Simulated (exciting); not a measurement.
# Sr L₃-edge absorption of SrAs2O6, all-electron BSE

How far do the exchange and direct terms reshape the Sr L₃ edge of SrAs2O6?

Calculated with exciting sodium; X-ray absorption, core-level Bethe-Salpeter equation, exchange and statically screened direct term, Tamm-Dancoff, all-electron LAPW+lo LDA.

## Step 1: The structure

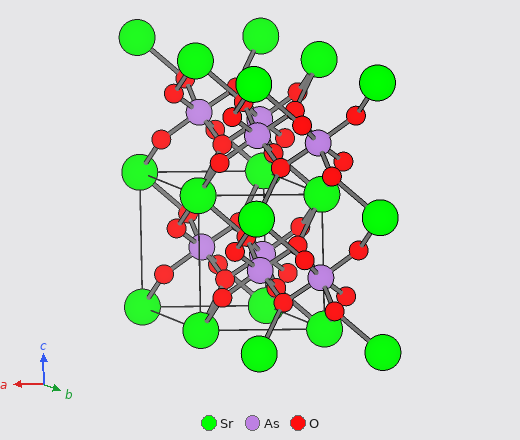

Start, viewed from a free direction; strontium green, arsenic purple, oxygen red. 1×2×2 cells are drawn. Some periodic images of atoms are drawn too.

Coordinates:

```xyz
9
Lattice="4.8785 0.0000 0.0000 -2.4393 4.2249 0.0000 0.0000 0.0000 5.4511" Properties=species:S:1:pos:R:3 pbc="T T T"
Sr    0.0000    0.0000    0.0000
As    2.4393    1.4083    2.7255
As    0.0000    2.8166    2.7255
O     3.0073    0.0000    3.7645
O     1.8712    0.0000    1.6866
O     1.5037    2.6044    1.6866
O     0.9356    1.6205    3.7645
O    -0.9356    1.6205    1.6866
O    -1.5037    2.6044    3.7645
```

Differences between curves are given as r.m.s. difference over r.m.s. height.

## Step 2: The self-consistent potential

The species files are the program's own, with muffin-tin radii set in the input.

input.xml reads:

```
<input>
  <title>SrAs2O6</title>
  <structure speciespath="." autormt="false" epslat="1.0e-5">
    <crystal>
      <basevect>9.2190370076 0.0000000000 0.0000000000</basevect>
      <basevect>-4.6095185038 7.9839202471 0.0000000000</basevect>
      <basevect>0.0000000000 0.0000000000 10.3010368865</basevect>
    </crystal>
    <species speciesfile="Sr.xml" rmt="2.151">
      <atom coord="0.0000000000 0.0000000000 0.0000000000"/>
    </species>
    <species speciesfile="As.xml" rmt="1.955">
      <atom coord="0.6666666667 0.3333333333 0.5000000000"/>
      <atom coord="0.3333333333 0.6666666667 0.5000000000"/>
    </species>
    <species speciesfile="O.xml" rmt="1.418">
      <atom coord="0.6164458800 0.0000000000 0.6905996400"/>
      <atom coord="0.3835541200 0.0000000000 0.3094003600"/>
      <atom coord="0.6164458800 0.6164458800 0.3094003600"/>
      <atom coord="0.3835541200 0.3835541200 0.6905996400"/>
      <atom coord="0.0000000000 0.3835541200 0.3094003600"/>
      <atom coord="0.0000000000 0.6164458800 0.6905996400"/>
    </species>
  </structure>
  <groundstate do="fromscratch" xctype="LDA_PW" ngridk="3 3 3" rgkmax="6.5" gmaxvr="14" nempty="8" swidth="0.001" maxscl="100" epsengy="1e-5"/>
</input>
```

Command:

```bash
$ OMP_NUM_THREADS=1 mpirun -n 2 exciting
```

Output:

```text
EXCITING SODIUM started
********************************************************************************
* Ground-state run starting from atomic densities                              *
********************************************************************************
+ Starting initialization                                                      +
 Lattice vectors (cartesian) :
      9.2190370076      0.0000000000      0.0000000000
     -4.6095185038      7.9839202471      0.0000000000
      0.0000000000      0.0000000000     10.3010368865
 Reciprocal lattice vectors (cartesian) :
      0.6815446453      0.3934899844     -0.0000000000
      0.0000000000      0.7869799688      0.0000000000
      0.0000000000     -0.0000000000      0.6099565875
 Unit cell volume                           :     758.1980981568
 Brillouin zone volume                      :       0.3271575253
 Species :    1 (Sr)
     parameters loaded from                 :    Sr.xml
     name                                   :    strontium
     nuclear charge                         :     -38.00000000
     electronic charge                      :      38.00000000
     atomic mass                            :  159721.48900000
     muffin-tin radius                      :       2.15100000
     # of radial points in muffin-tin       :     400
     atomic positions (lattice) :
       1 :   0.00000000  0.00000000  0.00000000
 Species :    2 (As)
     parameters loaded from                 :    As.xml
     name                                   :    arsenic
     nuclear charge                         :     -33.00000000
     electronic charge                      :      33.00000000
     atomic mass                            :  136573.72190000
     muffin-tin radius                      :       1.95500000
     # of radial points in muffin-tin       :     350
     atomic positions (lattice) :
       1 :   0.66666667  0.33333333  0.50000000
       2 :   0.33333333  0.66666667  0.50000000
 Species :    3 (O)
     parameters loaded from                 :    O.xml
     name                                   :    oxygen
     nuclear charge                         :      -8.00000000
     electronic charge                      :       8.00000000
     atomic mass                            :   29165.12203000
     muffin-tin radius                      :       1.41800000
     # of radial points in muffin-tin       :     250
     atomic positions (lattice) :
       1 :   0.61644588  0.00000000  0.69059964
       2 :   0.38355412  0.00000000  0.30940036
       3 :   0.61644588  0.61644588  0.30940036
       4 :   0.38355412  0.38355412  0.69059964
       5 :   0.00000000  0.38355412  0.30940036
       6 :   0.00000000  0.61644588  0.69059964
 Total number of atoms per unit cell        :       9
 Spin treatment                             :    spin-unpolarised
 Number of Bravais lattice symmetries       :      24
 Number of crystal symmetries               :      12
 k-point grid                               :       3    3    3
 Total number of k-points                   :       7
 k-point set is reduced with crystal symmetries
 R^MT_min * |G+k|_max (rgkmax)              :       6.50000000
 Species with R^MT_min                      :       3 (O)
 Maximum |G+k| for APW functions            :       4.58392102
 Maximum |G| for potential and density      :      14.00000000
 G-vector grid sizes                        :      45    45    48
 Total number of G-vectors                  :   35115
 Maximum angular momentum used for
     APW functions                          :       8
     computing H and O matrix elements      :       8
     potential and density                  :       8
     inner part of muffin-tin               :       2
 Total nuclear charge                       :    -152.00000000
 Total electronic charge                    :     152.00000000
 Total core charge                          :      76.00000000
 Total valence charge                       :      76.00000000
 Number of empty states                     :       8
 Total number of valence states             :      47
 Maximum Hamiltonian size                   :    1299
 Maximum number of plane-waves              :    1239
 Total number of local-orbitals             :      60
 Exchange-correlation type                  :       3
     Perdew-Wang, Phys. Rev. B 45, 13244 (1992)
 Smearing scheme                            :    Gaussian
 Smearing width                             :       0.00100000
 Using multisecant Broyden potential mixing
+ Ending initialization                                                        +
********************************************************************************
* Groundstate module started                                                   *
********************************************************************************
 Output level for this task is set to normal
+ Self-consistent loop started                                                 +
 Density and potential initialised from atomic data
+ SCF iteration number :    1                                                  +
 Total energy                               :     -8133.43215421
 _______________________________________________________________
 Fermi energy                               :         0.15185384
 Kinetic energy                             :      8343.81341488
 Coulomb energy                             :    -16164.38081617
 Exchange energy                            :      -299.97895579
 Correlation energy                         :       -12.88579713
 DOS at Fermi energy (states/Ha/cell)       :         0.00000000
 Electron charges :
     core                                   :        76.00000000
     core leakage                           :         0.00503379
     valence                                :        76.00000000
     interstitial                           :        15.57145242
     charge in muffin-tin spheres :
                  atom     1    Sr          :        35.08874188
                  atom     2    As          :        29.72187734
                  atom     3    As          :        29.72187734
                  atom     4     O          :         6.98267517
                  atom     5     O          :         6.98267517
                  atom     6     O          :         6.98267517
                  atom     7     O          :         6.98267517
                  atom     8     O          :         6.98267517
                  atom     9     O          :         6.98267517
     total charge in muffin-tins            :       136.42854758
     total charge                           :       152.00000000
 Estimated fundamental gap                  :         0.19779252
        valence-band maximum at    2      0.3333  0.0000  0.0000
     conduction-band minimum at    1      0.0000  0.0000  0.0000
[... further iterations ...]
| Convergence targets achieved. Performing final SCF iteration                 +
 Total energy                               :     -8141.35860748
 _______________________________________________________________
 Fermi energy                               :         0.20231054
 Kinetic energy                             :      8333.08169912
 Coulomb energy                             :    -16162.56907165
 Exchange energy                            :      -299.02895577
 Correlation energy                         :       -12.84227919
 DOS at Fermi energy (states/Ha/cell)       :         0.00000000
 Electron charges :
     core                                   :        76.00000000
     core leakage                           :         0.00481570
     valence                                :        76.00000000
     interstitial                           :        16.89067543
     charge in muffin-tin spheres :
                  atom     1    Sr          :        35.14407994
                  atom     2    As          :        30.22228213
                  atom     3    As          :        30.22228213
                  atom     4     O          :         6.58678006
                  atom     5     O          :         6.58678006
                  atom     6     O          :         6.58678006
                  atom     7     O          :         6.58678006
                  atom     8     O          :         6.58678006
                  atom     9     O          :         6.58678006
     total charge in muffin-tins            :       135.10932457
     total charge                           :       152.00000000
 Estimated fundamental gap                  :         0.13268300
        valence-band maximum at    2      0.3333  0.0000  0.0000
     conduction-band minimum at    1      0.0000  0.0000  0.0000
+ Self-consistent loop stopped                                                 +
 STATE.OUT is written
********************************************************************************
* Groundstate module stopped                                                   *
********************************************************************************
 Total time spent (seconds)                 :       251.82
- CAUTION! Warnings have been written in file WARNING.OUT !                    -
| EXCITING SODIUM stopped                                                      =
```

Wall time 4.2 min (2 MPI ranks of Arm Neoverse V2, shared host).

The warnings file holds hints only, no warning.

The mesh shows a gap of 3.61 eV. Core levels (Dirac, from the valence top):

| atom | level | energy (eV) |
| --- | --- | --- |
| Sr | 2s1/2 | -2144.2 |
| Sr | 2p1/2 | -1952.1 |
| Sr | 2p3/2 | -1883.8 |
| Sr | 3s1/2 | -322.8 |
| Sr | 3p1/2 | -253.0 |
| Sr | 3p3/2 | -242.5 |
| Sr | 3d3/2 | -119.5 |
| Sr | 3d5/2 | -117.7 |

## Step 3: A richer basis for the empty states

Each species file gets more local orbitals, built from u and its energy derivative at 0.15 Ha and u at 0.9 Ha.

input.xml is that of step 2.

SPECIES.xml, added lines reads:

```
<lo l="L">  <!-- L = 0, 1, 2 -->
  <wf matchingOrder="0" trialEnergy="0.1500" searchE="false"/>
  <wf matchingOrder="1" trialEnergy="0.1500" searchE="false"/>
  <wf matchingOrder="0" trialEnergy="0.9000" searchE="false"/>
</lo>
```

Command:

```bash
$ OMP_NUM_THREADS=1 mpirun -n 2 exciting
```

Output:

```text
EXCITING SODIUM started
********************************************************************************
* Ground-state run starting from atomic densities                              *
********************************************************************************
+ Starting initialization                                                      +
[... lattice and species ...]
 Spin treatment                             :    spin-unpolarised
 Number of Bravais lattice symmetries       :      24
[...]
+ Self-consistent loop stopped                                                 +
 STATE.OUT is written
********************************************************************************
* Groundstate module stopped                                                   *
********************************************************************************
 Total time spent (seconds)                 :       247.77
- CAUTION! Warnings have been written in file WARNING.OUT !                    -
| EXCITING SODIUM stopped                                                      =
[key lines of the parts left out:]
Total energy                               :     -8141.36420871
Fermi energy                               :         0.20297846
```

Run time: 4.2 min. Hardware: 2 MPI ranks.

Against the first ground state the total energy moves by -17 meV an atom and the gap by 0.01 eV.

(Continued in part 2 of 3.)

[Banner, clock and machine lines of the logs are left out without a mark of their own.]

[Logs are printed without paths, hosts, clocks, repeated set-up lines and the standing remarks that a program may print on its own settings, such as how far it seeks lower states.]

[Hosts, paths, dates, database ids (printed as entryN), source tags and the programs' standing remarks are cut or masked in the printed files.]
